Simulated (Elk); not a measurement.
## Bands of GdBi2Ru2 in the lowest magnetic state tried

Aim: the bands and densities of states of GdBi2Ru2 in the lowest state of several starts.

Main program and level: Elk 11.2.3 (patched build); LDA (Perdew-Wang) with U = 6.70 eV, J = 0.70 eV on Gd f; all-electron APW+lo, Dirac cores, scalar-relativistic bands.

### 1. The structure

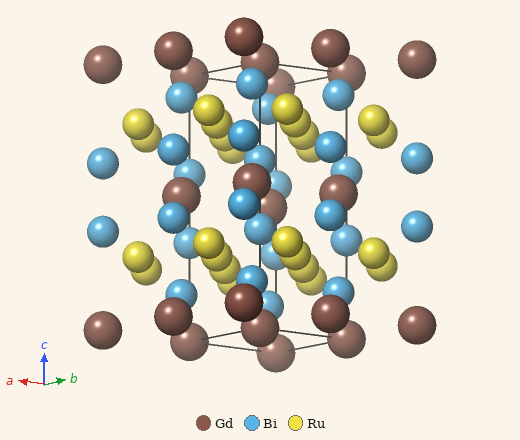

The cell as given, from a free direction (gadolinium brown, bismuth blue, ruthenium yellow). 2×2×1 cells are drawn. This picture shows the conventional cell, with its axes. Some periodic images of atoms are drawn too.

Coordinates:

```cif
data_structure
_symmetry_space_group_name_H-M 'P 1'
_symmetry_Int_Tables_number 1
_cell_length_a 5.8987
_cell_length_b 5.8987
_cell_length_c 5.8987
_cell_angle_alpha 138.088
_cell_angle_beta 138.088
_cell_angle_gamma 60.768
_cell_volume 90.59
loop_
_atom_site_label
_atom_site_type_symbol
_atom_site_fract_x
_atom_site_fract_y
_atom_site_fract_z
_atom_site_occupancy
Gd1 Gd 0.00000 0.00000 0.00000 1
Bi2 Bi 0.37153 0.37153 0.00000 1
Bi3 Bi 0.62847 0.62847 0.00000 1
Ru4 Ru 0.75000 0.25000 0.50000 1
Ru5 Ru 0.25000 0.75000 0.50000 1
```

The cell is a made-up one and need not be a known phase.

### 2. The magnetic state

Bands and densities of states are read from a converged potential, so the magnetic state comes first.

This is the lowest of the starts that converged (ferro +).

The last three numbers of an atom's line are a seed field in its sphere. It points against the wanted moment and shrinks by the factor reducebf each loop.

Contents of elk.in:

```
tasks
  0

xctype
  3

rgkmax
  7.0

nempty
  8

swidth
  0.003

reducebf
  0.6

epsengy
  1e-05

maxscl
  100

lmaxi
  2

spinpol
  .true.

sppath
  './'

avec
  -3.98666071882 3.98666071882 9.61594319475
  3.98666071882 -3.98666071882 9.61594319475
  3.98666071882 3.98666071882 -9.61594319475

atoms
  3
  'Gd.in'
  1
  0.0000000000 0.0000000000 0.0000000000   0.000000 0.000000 -0.750000
  'Bi.in'
  2
  0.3715346500 0.3715346500 0.0000000000   0.000000 0.000000 0.000000
  0.6284653500 0.6284653500 0.0000000000   0.000000 0.000000 0.000000
  'Ru.in'
  2
  0.7500000000 0.2500000000 0.5000000000   0.000000 0.000000 0.000000
  0.2500000000 0.7500000000 0.5000000000   0.000000 0.000000 0.000000

ngridk
  8 8 8

dft+u
  1 1
  1 3 0.246220 0.025725
```

Launch:

```sh
$ OMP_NUM_THREADS=4 elk
```

Numbers of over 12 decimals in the logs are rounded to 6 here.

Log:

```text
Warning(init1): few empty states an atom for a second variation :    8.000000000
 they are its basis, with spin, DFT+U, afieldc (12 by default), in Hartree-Fock and RDMFT; 30 and more for pressures
Warning(gndstate): core states of species 2 leak from the muffin-tin :   0.6037044594E-02
Warning(gndstate): forces or DFT+U at lmaxo under 8 : 6
  [figures from our tests cut]: type lmaxo 8 and lmaxapw 10

--- INFO.OUT ---
┌─────────────────────────┐
│ Elk code version 11.2.3 │
└─────────────────────────┘

All units are atomic (Hartree, Bohr, etc.)

┌─────────────────────────────────────────────────┐
│ Ground-state run starting from atomic densities │
└─────────────────────────────────────────────────┘

Lattice vectors :
  -3.986660719       3.986660719       9.615943195
   3.986660719      -3.986660719       9.615943195
   3.986660719       3.986660719      -9.615943195

Species : 1 (Gd)
 parameters loaded from : Gd.in
 name : gadolinium
 nuclear charge    :   -64.00000000
 electronic charge :    64.00000000
 atomic mass :    286649.2145
 muffin-tin radius :    2.800000000
 number of radial points in muffin-tin :    697
 inner part over the whole radius :   0.9876862568E-02
 number on inner part of muffin-tin    :    499
 approximate nuclear radius :   0.9600684756E-04
 number of mesh points to nuclear radius :    256
 atomic positions (lattice), magnetic fields (Cartesian) :
  1 :   0.00000000  0.00000000  0.00000000    0.00000000  0.00000000 -0.75000000

Species : 2 (Bi)
 parameters loaded from : Bi.in
 name : bismuth
 nuclear charge    :   -83.00000000
 electronic charge :    83.00000000
 atomic mass :    380947.9285
 muffin-tin radius :    2.370315540
 number of radial points in muffin-tin :    697
 inner part over the whole radius :   0.9980294477E-02
 number on inner part of muffin-tin    :    499
 approximate nuclear radius :   0.1052171418E-03
 number of mesh points to nuclear radius :    266
 atomic positions (lattice), magnetic fields (Cartesian) :
  1 :   0.37153465  0.37153465  0.00000000    0.00000000  0.00000000  0.00000000
  2 :  -0.37153465 -0.37153465  0.00000000    0.00000000  0.00000000  0.00000000

Species : 3 (Ru)
 parameters loaded from : Ru.in
 name : ruthenium
 nuclear charge    :   -44.00000000
 electronic charge :    44.00000000
 atomic mass :    184239.3393
 muffin-tin radius :    2.201007287
 number of radial points in muffin-tin :    597
 inner part over the whole radius :   0.9914699389E-02
 number on inner part of muffin-tin    :    423
 approximate nuclear radius :   0.8462081736E-04
 number of mesh points to nuclear radius :    214
 atomic positions (lattice), magnetic fields (Cartesian) :
  1 :  -0.25000000  0.25000000  0.50000000    0.00000000  0.00000000  0.00000000
  2 :   0.25000000 -0.25000000  0.50000000    0.00000000  0.00000000  0.00000000

Total number of atoms per unit cell :    5
Total muffin-tin volume :    292.8467284
 ratio of muffin-tin to unit cell volume :   0.4790379743

Spin treatment :
 spin-polarised
 global magnetic field (Cartesian) :    0.000000000       0.000000000       0.000000000
 collinear magnetisation in z-direction

Number of Bravais lattice symmetries :   16
Number of crystal symmetries         :   16
Crystal has inversion symmetry
Real symmetric eigensolver will be used

k-point grid :      8     8     8
k-point offset :    0.000000000       0.000000000       0.000000000
k-point set is reduced with full crystal symmetry group
Total number of k-points :       59

Muffin-tin radius times maximum |G+k| :    7.000000000
 using average radius
Maximum |G+k| for APW functions       :    2.930673907
Maximum (1/2)|G+k|²                   :    4.294424774
Maximum |G| for potential and density :    12.00000000
Constant for pseudocharge density :    8
 order of it for each species :   15  15  15
 order of it for pair densities of each species (exact exchange by exxq0 0: 15) :   13   9   8
Radial integration step length :    1

G-vector grid sizes :     45    45    45
Number of G-vectors :    17777

Maximum angular momentum used for
 APW functions            :    8
 outer part of muffin-tin :    6
 inner part of muffin-tin :    2

Number of empty states         :     40
Total number of valence states :    162
Total number of core states    :    238

Third-order local-orbitals added for an l without core states : T
Total number of local-orbitals :    100

Exchange-correlation functional :      3     0     0
 Perdew-Wang/Ceperley-Alder, Phys. Rev. B 45, 13244 (1992)
 gradient requirement :    0
 local density approximation (LDA)

DFT+U calculation
 fully localised limit (FLL)
 see Phys. Rev. B 52, R5467 (1995)
 species : 1 (Gd), l = 3, U =   0.24622000, J =   0.02572500

Smearing type :    3
 Fermi-Dirac
Smearing width :   0.3000000000E-02
Effective electronic temperature (K) :    947.3250744

Mixing type :    3
 Broyden mixing, J. Phys. A: Math. Gen. 17, L317 (1984)

Kohn-Sham potential initialised from atomic data

┌──────────────────────────────┐
│ Self-consistent loop started │
└──────────────────────────────┘

┌─────────────────┐
│ Loop number : 1 │
└─────────────────┘

Energies :
 Fermi                       :     0.310573
 sum of occupied eigenvalues :     -39050.231333428
 electron kinetic            :      72160.089303438
 core electron kinetic       :      71377.371879639
 Coulomb                     :     -134352.64913196
 Coulomb potential           :     -109465.84728568
 nuclear-nuclear             :     -5961.3820094903
 electron-nuclear            :     -147453.92250029
 Hartree                     :      19062.655377817
 Madelung                    :     -79619.725489120
 xc potential                :     -1743.9771834588
 xc effective B-field        :    -0.473601
 external B-field            :      0.000000
 exchange                    :     -1244.7075458217
 correlation                 :     -32.168820439617
 DFT+U                       :     0.781393
 electron entropic           :    -0.71830198638956E-02
 total energy                :     -63468.661985271
 (external B-field energy excluded from total)

Density of states at Fermi energy :    229.3445329
 (states/Hartree/unit cell)

Estimated indirect band gap :   0.3339801867E-03
 from k-point 55 to k-point 37
Estimated direct band gap   :   0.2260777172E-02
 at k-point 36

Charges :
 core                        :    238.0000000
 valence                     :    80.00000000
 interstitial                :    10.91798335
 muffin-tins (core leakage)
  species : 1 (Gd)
   atom 1                    :    62.85300224     (  0.5620418960E-05)
  species : 2 (Bi)
   atom 1                    :    80.40334548     (  0.6415812657E-02)
   atom 2                    :    80.40334548     (  0.6415812657E-02)
  species : 3 (Ru)
   atom 1                    :    41.71116172     ( -0.3787680011E-05)
   atom 2                    :    41.71116172     ( -0.3787680011E-05)
 total in muffin-tins        :    307.0820166
 total calculated charge     :    317.9859612
 total charge                :    318.0000000
 error                       :   0.1403875616E-01

Moments :
 interstitial                :   0.4690545278E-01
 muffin-tins
  species : 1 (Gd)
   atom 1                    :    6.078136564
  species : 2 (Bi)
   atom 1                    :  -0.8180930254E-02
   atom 2                    :  -0.8180930254E-02
  species : 3 (Ru)
   atom 1                    :  -0.1419055152E-02
   atom 2                    :  -0.1419055152E-02
 total in muffin-tins        :    6.058936593
 total moment                :    6.105842045

[... earlier loops left out ...]

┌──────────────────┐
│ Loop number : 29 │
└──────────────────┘

Energies :
 Fermi                       :     0.479247
 sum of occupied eigenvalues :     -39014.514738559
 electron kinetic            :      72160.120080916
 core electron kinetic       :      71381.960569944
 Coulomb                     :     -134352.10139163
 Coulomb potential           :     -109480.42349761
 nuclear-nuclear             :     -5961.3820094903
 electron-nuclear            :     -147438.64562312
 Hartree                     :      19047.926240977
 Madelung                    :     -79611.889642828
 xc potential                :     -1693.5560404000
 xc effective B-field        :    -0.655281
 external B-field            :      0.000000
 exchange                    :     -1244.3914995071
 correlation                 :     -32.147569090872
 DFT+U                       :     0.767545
 electron entropic           :    -0.18253845591389E-02
 total energy                :     -63467.754659658
 (external B-field energy excluded from total)

Density of states at Fermi energy :    60.93085687
 (states/Hartree/unit cell)

Estimated indirect band gap :   0.8471395508E-03
 from k-point 14 to k-point 46
Estimated direct band gap   :   0.2394502385E-02
 at k-point 46

Charges :
 core                        :    238.0000000
 valence                     :    80.00000000
 interstitial                :    10.94763142
 muffin-tins (core leakage)
  species : 1 (Gd)
   atom 1                    :    62.12843661     (  0.5348806205E-05)
  species : 2 (Bi)
   atom 1                    :    80.49133253     (  0.6037044594E-02)
   atom 2                    :    80.49133253     (  0.6037044594E-02)
  species : 3 (Ru)
   atom 1                    :    41.97063345     ( -0.3838078669E-05)
   atom 2                    :    41.97063345     ( -0.3838078669E-05)
 total in muffin-tins        :    307.0523686
 total calculated charge     :    317.9867010
 total charge                :    318.0000000
 error                       :   0.1329896080E-01

Moments :
 interstitial                :   0.1246800523
 muffin-tins
  species : 1 (Gd)
   atom 1                    :    7.115661557
  species : 2 (Bi)
   atom 1                    :  -0.8686419940E-02
   atom 2                    :  -0.8686419940E-02
  species : 3 (Ru)
   atom 1                    :  -0.2492745862E-02
   atom 2                    :  -0.2492745862E-02
 total in muffin-tins        :    7.093303226
 total moment                :    7.217983278

┌──────────────────────────────┐
│ Self-consistent loop stopped │
└──────────────────────────────┘

Warning : core states of species 2 leak from the muffin-tin :   0.6037044594E-02

Warning : forces or DFT+U at lmaxo under 8 : 6

Wrote STATE.OUT
```

It took 6.6 min on 4 threads of Arm Neoverse V1, shared host; peak memory 0.37 GiB; 25 min of CPU time.

Spin moment in the muffin-tin sphere by atom:

| atom | spin moment in the muffin-tin sphere (μB) |
| --- | --- |
| Gd1 | 7.12 |
| Bi2 | -0.01 |
| Bi3 | -0.01 |
| Ru4 | 0.00 |
| Ru5 | 0.00 |

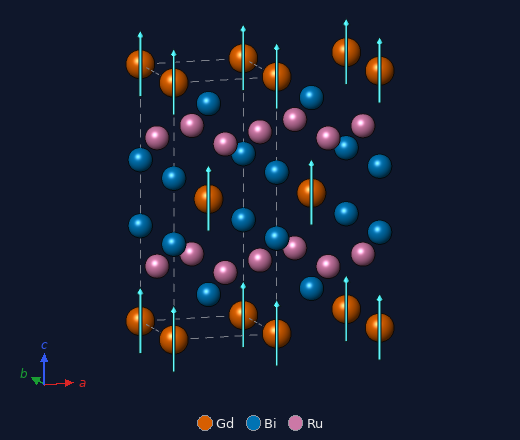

Spin moment in the muffin-tin sphere as arrows, the longest 7.12 μB. Up and down stand for the sign. Arrows give size and sign along the axis of quantisation, drawn up and down the page. 2×1×1 conventional cells are drawn. Some periodic images of atoms are drawn too.

Read from the output:

| Item | Value |
| --- | --- |
| density of states at the Fermi level | 2.239 states/eV/cell |
| moment between the spheres | 0.1247 μB |
| magnetization | 7.218 μB |
| final state | ferromagnetic |

### 3. Bands and density of states

The potential is kept. Point names follow a standard table for this cell's lattice and can differ from other conventions. The density of states is interpolated from the levels on the mesh (so its value at the Fermi level can differ from the smeared one of the ground-state run), and the bands are solved anew along a path of special points.

elk.in, as its differences from that of step 2:

```diff
@@ -1,3 +1,7 @@
 tasks
-  0
+  10
+  20
+  15
+  33
+  73
 
@@ -42,3 +46,3 @@
   1
-  0.0000000000 0.0000000000 0.0000000000   0.000000 0.000000 -0.750000
+  0.0000000000 0.0000000000 0.0000000000   0.000000 0.000000 -0.000750
   'Bi.in'
@@ -58 +62,22 @@
   1 3 0.246220 0.025725
+
+wplot
+  300 60 1
+  -0.35000 0.25000
+
+plot1d
+  7 84
+  0.00000000 0.00000000 0.00000000
+  0.00000000 0.00000000 0.50000000
+  0.25000000 0.25000000 0.25000000
+  0.00000000 0.50000000 0.00000000
+  0.00000000 0.00000000 0.00000000
+  0.50000000 0.50000000 -0.50000000
+  0.29297093 0.70702907 -0.29297093
+
+plot3d
+  0 0 0
+  1 0 0
+  0 1 0
+  0 0 1
+  30 30 30
```

Launch:

```sh
$ OMP_NUM_THREADS=4 elk
```

Log:

```text
┌─────────────────────────────────┐
│ Elk code version 11.2.3 started │
└─────────────────────────────────┘

┌───────────────────┐
│ Current task : 10 │
└───────────────────┘
Info(checkmt): changed muffin-tin radius of species 2 (Bi) from   2.8000 to   2.3703
Info(checkmt): changed muffin-tin radius of species 3 (Ru) from   2.6000 to   2.2010

Info(writedos):
 Total density of states written to TDOS.OUT

 Partial density of states written to PDOS_Sss_Aaaaa.OUT
 for all species and atoms

 Spin-quantisation axis :    0.000000000       0.000000000       1.000000000

 Eigenvalues of a random matrix symmetrised with the site
 symmetries in the Yₗₘ basis written to ELMIREP.OUT for all
 species and atoms. Degenerate eigenvalues correspond to
 irreducible representations of each site symmetry group

 Interstitial density of states written to IDOS.OUT

 Fermi energy is at zero in plots

 DOS units are states/Hartree/unit cell

┌───────────────────┐
│ Current task : 20 │
└───────────────────┘

Info(bandstr):
 Band structure plot written to BAND.OUT

 Fermi energy is at zero in plot

 Vertex location lines written to BANDLINES.OUT

┌───────────────────┐
│ Current task : 15 │
└───────────────────┘

Warning(init1): few empty states an atom for a second variation :    8.000000000
 they are its basis, with spin, DFT+U, afieldc (12 by default), in Hartree-Fock and RDMFT; 30 and more for pressures

Info(writelsj):
 muffin-tin L, S and J expectation values written to LSJ.OUT

┌───────────────────┐
│ Current task : 33 │
└───────────────────┘

Info(rhoplot): 3D density plot written to RHO3D.OUT

┌───────────────────┐
│ Current task : 73 │
└───────────────────┘

Info(vecplot):
 3D magnetisation density written to MAG3D.OUT

┌──────────────────┐
│ Elk code stopped │
└──────────────────┘
```

Run time: 56 s. Hardware: 4 threads; peak memory 0.39 GiB.

The electronic bands at the labelled points (eV, zero at the Fermi level; # counts the bands kept):

| point | #19 | #20 | #21 | #22 | #42 | #43 | #44 | #45 |
| --- | --- | --- | --- | --- | --- | --- | --- | --- |
| Γ | -1.51 | -0.73 | 0.53 | 1.42 | -1.20 | -0.58 | 0.54 | 1.50 |
| X | -1.14 | -1.01 | 0.66 | 0.99 | -1.11 | -1.02 | 0.67 | 1.04 |
| P | -1.13 | -1.06 | 0.84 | 0.84 | -1.11 | -1.07 | 0.87 | 0.87 |
| N | -1.45 | -0.30 | 1.39 | 1.95 | -1.25 | 0.01 | 1.50 | 1.75 |
| Γ | -1.51 | -0.73 | 0.53 | 1.42 | -1.20 | -0.58 | 0.54 | 1.50 |
| M | -0.25 | 0.45 | 1.18 | 1.28 | 0.14 | 0.46 | 1.51 | 2.00 |
| S | -0.01 | 0.24 | 0.46 | 1.96 | 0.25 | 0.30 | 0.48 | 2.07 |

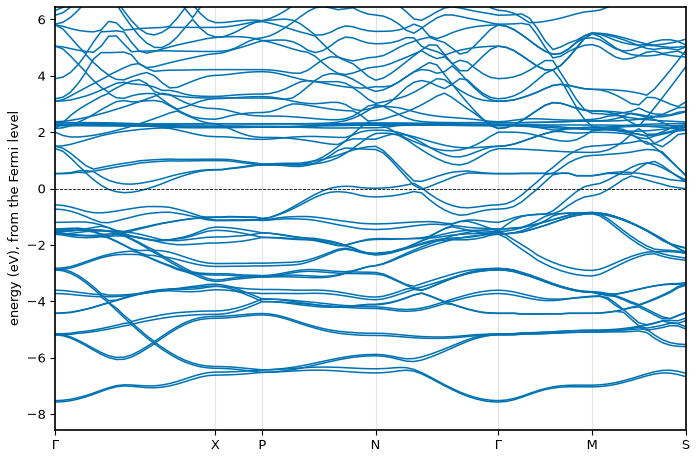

Electronic bands along the path.

The density of states has structure finer than the step of the table below, so its rows give means over 1 eV, whole bins alone (the curve runs from -9.52 to 6.75 eV). Peaks (eV: height): up -8.7: 42.9; down -5.1: 3.99, 2.3: 27.2; Gd1 f up -8.7: 42.5; Gd1 f down 2.3: 25.3; Bi2 p up -6.5: 0.201, -5.9: 0.222, -5.2: 0.458, -4.4: 0.236.

Density of states against energy, zero at the Fermi level; means over each step; 7 of 8 lines; values in states/eV/cell:

| energy (eV) | up | down | Gd1 f up | Gd1 f down | Bi2 p up | Bi2 p down | Ru4 d up |
| --- | --- | --- | --- | --- | --- | --- | --- |
| -9 | 6.94 | 0 | 6.87 | 0 | 0.00242 | 0 | 0.00178 |
| -8 | 0.0636 | 8.9e-5 | 0.0627 | 0 | 4.4e-5 | 1.0e-5 | 3.9e-5 |
| -7 | 0.704 | 0.548 | 0.00508 | 6.4e-4 | 0.0791 | 0.0643 | 0.0512 |
| -6 | 1.17 | 1.28 | 0.00582 | 0.00185 | 0.125 | 0.140 | 0.114 |
| -5 | 1.57 | 1.45 | 0.00531 | 0.00262 | 0.175 | 0.165 | 0.213 |
| -4 | 2.52 | 2.53 | 0.00857 | 0.00721 | 0.152 | 0.167 | 0.528 |
| -3 | 1.95 | 1.95 | 0.00469 | 0.00563 | 0.0621 | 0.0641 | 0.483 |
| -2 | 2.69 | 2.73 | 0.00586 | 0.0113 | 0.0293 | 0.0315 | 0.832 |
| -1 | 1.45 | 1.41 | 0.00439 | 0.0115 | 0.0161 | 0.0170 | 0.424 |
| 0 | 1.20 | 1.13 | 0.00445 | 0.0257 | 0.0209 | 0.0226 | 0.269 |
| 1 | 1.62 | 1.59 | 0.00433 | 0.103 | 0.0359 | 0.0423 | 0.372 |
| 2 | 1.49 | 7.37 | 0.00516 | 6.06 | 0.0296 | 0.0320 | 0.111 |
| 3 | 1.83 | 2.01 | 0.00711 | 0.534 | 0.0494 | 0.0332 | 0.139 |
| 4 | 1.03 | 1.74 | 0.00576 | 0.0761 | 0.0495 | 0.0551 | 0.103 |
| 5 | 1.99 | 1.53 | 0.0167 | 0.0414 | 0.141 | 0.0948 | 0.157 |
| 6 | 0.823 | 1.53 | 0.00873 | 0.0319 | 0.0504 | 0.102 | 0.0534 |

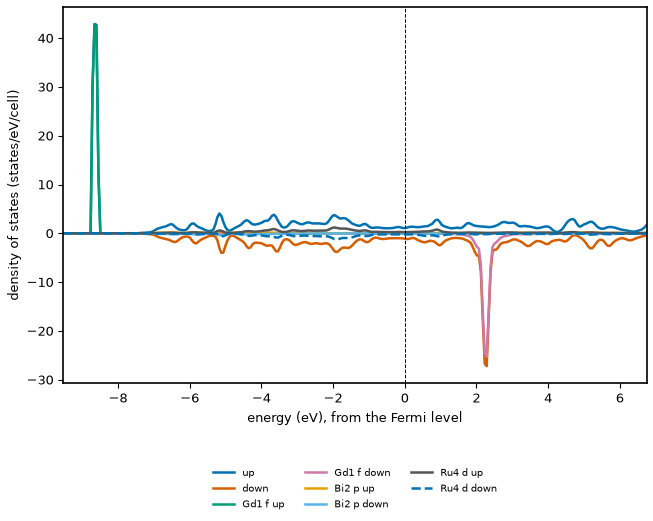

Density of states, plotted against energy. Down spins are drawn negative.

### 4. Summary of results

| Item | Value |
| --- | --- |
| state | ferromagnetic |
| largest moment | 7.12 μB |

Right at the Fermi level (the table gives means over its steps) the density of states is 1.1 states/eV a cell for spin up and 1.1 for spin down. Within the window shown, the centres of the Gd1 f states of the two spins lie 11 eV apart, a rough measure of the splitting of the spins, to which the U adds. The state is the lowest of the starts that converged; no opposed start was among them. These are Kohn–Sham levels without spin–orbit coupling. The f shell is half filled, so the spin-only picture is fair.

[Logs and program files are shortened in this print: banners, set-up blocks, solver, clock and traceback lines can be left out without a mark of their own.]

[Logs are printed without paths, hosts, clocks, repeated set-up lines and the standing remarks that a program may print on its own settings, such as how far it seeks lower states.]

[Hosts, paths, dates, database ids (printed as entryN), source tags and the programs' standing remarks are cut or masked in the printed files.]

[Where a cell is said to come from a database of computed structures, the database is the Materials Project.]
